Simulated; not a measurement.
## Sn$_{14}$H$_{18}$Cl$_{2}$: single-point calculation

- system: Sn$_{14}$H$_{18}$Cl$_{2}$ (Sn14H20 off sphere)
- method: RKS PBE0-D4/def2-SVP

The geometry comes from this level: r2SCAN-D4/def2-SVP. Figures and captions count atoms from 1; the log counts them from 0 in places.

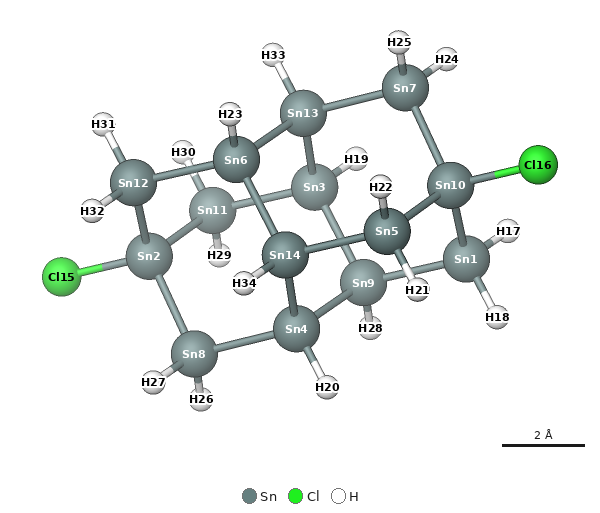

**Figure 1.** The structure (ball-and-stick view, seen at a tilt; atoms are numbered from 1 in the order of the input). Sticks mark near contacts. Bond lengths as drawn: Cl–Sn 2.40 Å, H–Sn 1.72 to 1.73 Å and Sn–Sn 2.80 to 2.81 Å.

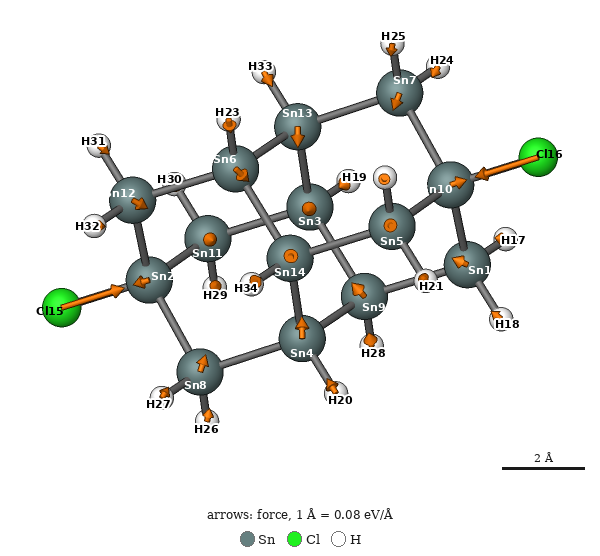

**Figure 2.** Forces on the atoms as orange arrows (ball-and-stick view, seen at a tilt; atoms are numbered from 1 in the order of the input). The largest act on Cl15, Cl16 (0.14 eV/Å); Sn4, Sn6, Sn9, Sn13 (0.05 eV/Å); Sn3, Sn14 (0.04 eV/Å). The geometry is not a stationary point of this energy.

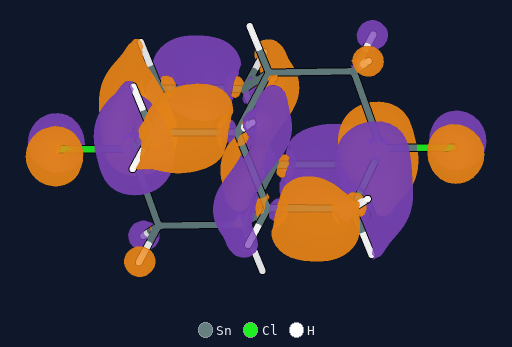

**Figure 3.** The HOMO at ±0.04 Å⁻³ᐟ² (orange and purple are the two phases), seen face on. It is spread over the whole molecule; it is ungerade (odd under inversion). Its energy is −6.93 eV.

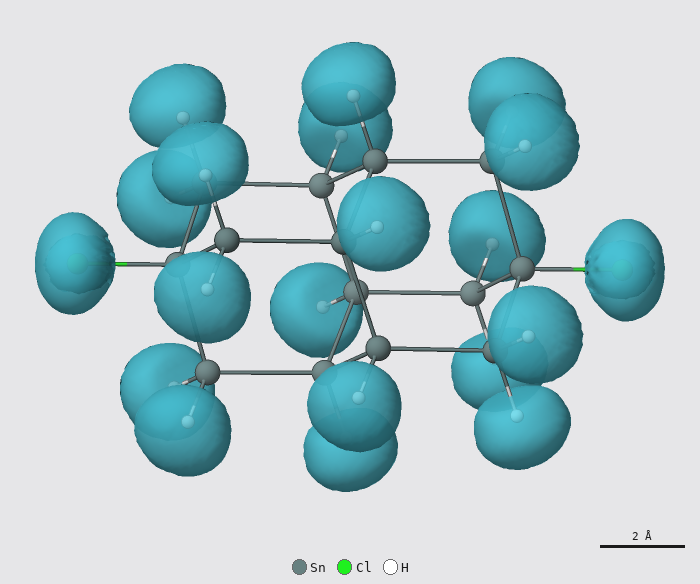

**Figure 4.** Isosurface of the electron localisation function at 0.8 (cyan), seen face on. Only the valence region is drawn (cores and ρ < 0.01 e/Å³ removed). Profiles from the grid: Sn–Cl (2.40 Å): the ELF peaks at about 0.80 in the valence shell of Cl, 0.8 Å from its nucleus, and drops to about 0.15 between the two atoms. Sn–Sn (2.80 Å): the ELF peaks at about 0.70 between the atoms, which marks a shared electron pair.

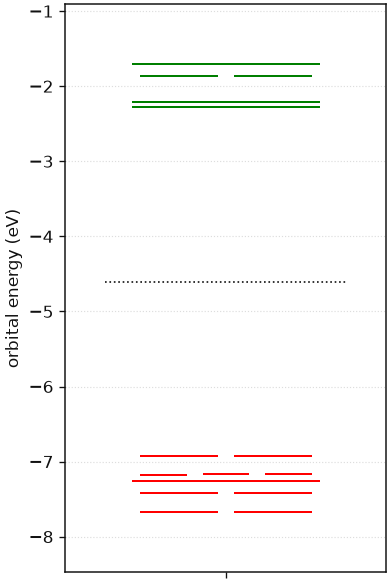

**Figure 5.** Orbital energies near the frontier; the dotted line parts filled from empty levels, and levels within 0.02 eV of each other stand side by side. Highest filled −6.93 eV, lowest empty −2.28 eV, 4.65 eV apart.

The input and output of the run follow.

### Input
```yaml
crystal:
  periodic: [false, false, false]
  atoms:
    - {symbol: Sn, position_ang: [0.805579, -4.078540, 0.801220]}
    - {symbol: Sn, position_ang: [-2.385303, 2.389821, -2.389051]}
    - {symbol: Sn, position_ang: [0.795591, -0.804429, -2.433987]}
    - {symbol: Sn, position_ang: [-2.434814, -0.800955, 0.800521]}
    - {symbol: Sn, position_ang: [0.806467, -0.809382, 4.075615]}
    - {symbol: Sn, position_ang: [0.803999, 2.428231, 0.798684]}
    - {symbol: Sn, position_ang: [4.080473, -0.807430, 0.800261]}
    - {symbol: Sn, position_ang: [-4.078960, 0.810981, -0.806222]}
    - {symbol: Sn, position_ang: [-0.807345, -2.432587, -0.802654]}
    - {symbol: Sn, position_ang: [2.389495, -2.388800, 2.383001]}
    - {symbol: Sn, position_ang: [-0.805851, 0.808033, -4.082794]}
    - {symbol: Sn, position_ang: [-0.801918, 4.079362, -0.806582]}
    - {symbol: Sn, position_ang: [2.429595, 0.796979, -0.806943]}
    - {symbol: Sn, position_ang: [-0.800203, 0.799206, 2.428201]}
    - {symbol: Cl, position_ang: [-3.772522, 3.779737, -3.772602]}
    - {symbol: Cl, position_ang: [3.775936, -3.779725, 3.766337]}
    - {symbol: H, position_ang: [1.799827, -5.084181, -0.176157]}
    - {symbol: H, position_ang: [-0.165462, -5.086572, 1.799197]}
    - {symbol: H, position_ang: [1.800378, -1.812076, -3.412366]}
    - {symbol: H, position_ang: [-3.413937, -1.805768, 1.807300]}
    - {symbol: H, position_ang: [-0.167156, -1.808846, 5.079695]}
    - {symbol: H, position_ang: [1.801065, 0.163754, 5.085025]}
    - {symbol: H, position_ang: [1.812513, 3.403313, 1.805826]}
    - {symbol: H, position_ang: [5.088499, -1.802880, -0.173318]}
    - {symbol: H, position_ang: [5.085884, 0.169965, 1.794761]}
    - {symbol: H, position_ang: [-5.089298, -0.159943, -1.802007]}
    - {symbol: H, position_ang: [-5.082501, 1.810064, 0.168443]}
    - {symbol: H, position_ang: [-1.812923, -3.412477, -1.808010]}
    - {symbol: H, position_ang: [-1.802366, -0.161755, -5.093448]}
    - {symbol: H, position_ang: [0.172149, 1.804617, -5.085528]}
    - {symbol: H, position_ang: [0.172457, 5.087394, -1.801280]}
    - {symbol: H, position_ang: [-1.799374, 5.084705, 0.167847]}
    - {symbol: H, position_ang: [3.405960, 1.802282, -1.816018]}
    - {symbol: H, position_ang: [-1.803433, 1.806400, 3.408533]}
basis:
  gaussian: {orbitals: def2-SVP, fitting: {mean_field: def2-universal-jkfit}, initial_orbitals: start.molden}
hamiltonian: {xc: pbe0, dispersion: d4}
scf: {omitted_lower_state_checks: [starts]}
output: {forces: true, orbitals: {seedname: orbitals}}
```

Run as:
```bash
dft run in.yaml --threads 2 --pin off --events-out ev --progress --plain --max-ram 32768MiB --backend cuda --devices 0, --max-vram 18GiB
```

### Log
```
Functional definition: PBE0
  name "PBE0"
  cite "Adamo & Barone, J. Chem. Phys. 110, 6158 (1999) doi:10.1063/1.478522"
  cite "Perdew, Burke & Ernzerhof, Phys. Rev. Lett. 77, 3865 (1996) doi:10.1103/PhysRevLett.77.3865"
  parent pbe
  parameter a = 0.25
  parameter kappa = 0.804
  parameter beta = 0.06672455060314922
  exchange = (1 - a)*pbe_x(kappa = kappa, mu = beta*pi^2/3) + a*exact_x
  correlation = pbe_c(beta = beta)
these checks for a lower state are left out or cut short: starts
3632 factors; integrals over basis functions are off by at most 3.2e-1 eV
mean field evaluation 1: about -106974.8623 eV, gradient 8.9e0 eV
mean field evaluation 2: about -106975.0687 eV, gradient 2.0e-1 eV
mean field evaluation 4: about -106975.0605 eV, gradient 3.3e-4 eV
mean field -106975.06045876 eV, -3931.2609615593 hartree, gradient 1.5e-5 eV, S^2 0.000000; 0 other end points of the search recorded, 0 dependent functions left out
the calculation of the forces begins
reference -106975.06053996 eV, -3931.2609645430 hartree; 180, 180 occupied and 310, 310 virtual orbitals, 3632 factors
Total energy: -106977.27886498 eV, -3931.3424864839 hartree
Atom 0 at     0.805579    -4.078540     0.801220 Å, force     0.000574     0.037386     0.002715 eV/Å
Atom 1 at    -2.385303     2.389821    -2.389051 Å, force    -0.021024     0.021596    -0.021068 eV/Å
Atom 2 at     0.795591    -0.804429    -2.433987 Å, force    -0.011466     0.012948     0.038719 eV/Å
Atom 3 at    -2.434814    -0.800955     0.800521 Å, force     0.041488     0.013263    -0.013912 eV/Å
Atom 4 at     0.806467    -0.809382     4.075615 Å, force     0.003267    -0.002442    -0.037534 eV/Å
Atom 5 at     0.803999     2.428231     0.798684 Å, force    -0.012819    -0.040812    -0.012811 eV/Å
Atom 6 at     4.080473    -0.807430     0.800261 Å, force    -0.038177    -0.000079     0.000982 eV/Å
Atom 7 at    -4.078960     0.810981    -0.806222 Å, force     0.037328     0.001615    -0.002142 eV/Å
Atom 8 at    -0.807345    -2.432587    -0.802654 Å, force     0.015075     0.040395     0.011743 eV/Å
Atom 9 at     2.389495    -2.388800     2.383001 Å, force     0.021512    -0.022263     0.018611 eV/Å
Atom 10 at    -0.805851     0.808033    -4.082794 Å, force    -0.002053     0.000791     0.039245 eV/Å
Atom 11 at    -0.801918     4.079362    -0.806582 Å, force    -0.003946    -0.037824    -0.001119 eV/Å
Atom 12 at     2.429595     0.796979    -0.806943 Å, force    -0.039914    -0.012547     0.012803 eV/Å
Atom 13 at    -0.800203     0.799206     2.428201 Å, force     0.013073    -0.012346    -0.038655 eV/Å
Atom 14 at    -3.772522     3.779737    -3.772602 Å, force     0.080449    -0.080787     0.079912 eV/Å
Atom 15 at     3.775936    -3.779725     3.766337 Å, force    -0.081052     0.081770    -0.079980 eV/Å
Atom 16 at     1.799827    -5.084181    -0.176157 Å, force    -0.006725     0.025921     0.008215 eV/Å
Atom 17 at    -0.165462    -5.086572     1.799197 Å, force     0.007472     0.024830    -0.007047 eV/Å
Atom 18 at     1.800378    -1.812076    -3.412366 Å, force    -0.021855     0.021693     0.022424 eV/Å
Atom 19 at    -3.413937    -1.805768     1.807300 Å, force     0.022229     0.022644    -0.021773 eV/Å
Atom 20 at    -0.167156    -1.808846     5.079695 Å, force     0.007205     0.007680    -0.025546 eV/Å
Atom 21 at     1.801065     0.163754     5.085025 Å, force    -0.007124    -0.008189    -0.026250 eV/Å
Atom 22 at     1.812513     3.403313     1.805826 Å, force    -0.022605    -0.022484    -0.022368 eV/Å
Atom 23 at     5.088499    -1.802880    -0.173318 Å, force    -0.026002     0.006254     0.008438 eV/Å
Atom 24 at     5.085884     0.169965     1.794761 Å, force    -0.025781    -0.009004    -0.006555 eV/Å
Atom 25 at    -5.089298    -0.159943    -1.802007 Å, force     0.026032     0.007447     0.006980 eV/Å
Atom 26 at    -5.082501     1.810064     0.168443 Å, force     0.026288    -0.007461    -0.007872 eV/Å
Atom 27 at    -1.812923    -3.412477    -1.808010 Å, force     0.021349     0.023394     0.022457 eV/Å
Atom 28 at    -1.802366    -0.161755    -5.093448 Å, force     0.006680     0.008108     0.026187 eV/Å
Atom 29 at     0.172149     1.804617    -5.085528 Å, force    -0.008202    -0.007254     0.025919 eV/Å
Atom 30 at     0.172457     5.087394    -1.801280 Å, force    -0.008073    -0.026197     0.006770 eV/Å
Atom 31 at    -1.799374     5.084705     0.167847 Å, force     0.008222    -0.025367    -0.007419 eV/Å
Atom 32 at     3.405960     1.802282    -1.816018 Å, force    -0.022318    -0.021342     0.022473 eV/Å
Atom 33 at    -1.803433     1.806400     3.408533 Å, force     0.020893    -0.021338    -0.022541 eV/Å
Dipole moment:    -0.000972     0.000161     0.000053 e Å
Checks for a lower state left out: starts
```

### Summary

- outcome: converged
- total energy: −106977.2789 eV
- mean-field energy: −106975.0605 eV
- dispersion energy: −2.2183 eV
- SCF solution under orbital rotations: stable
- HOMO: −6.93 eV
- LUMO: −2.28 eV
- largest force (length of the vector): 0.140 eV/Å
- dipole moment: 0.00 D
- hardware: 2 CPU threads and a GPU, shared host
- wall time: 12 s (CPU time 15 s)
- peak memory: 2.3 GiB

Hardware used: one NVIDIA H100 GPU, with 2 threads of AMD EPYC 7R13. The machine and GPU were shared with other jobs. The program was a development build.
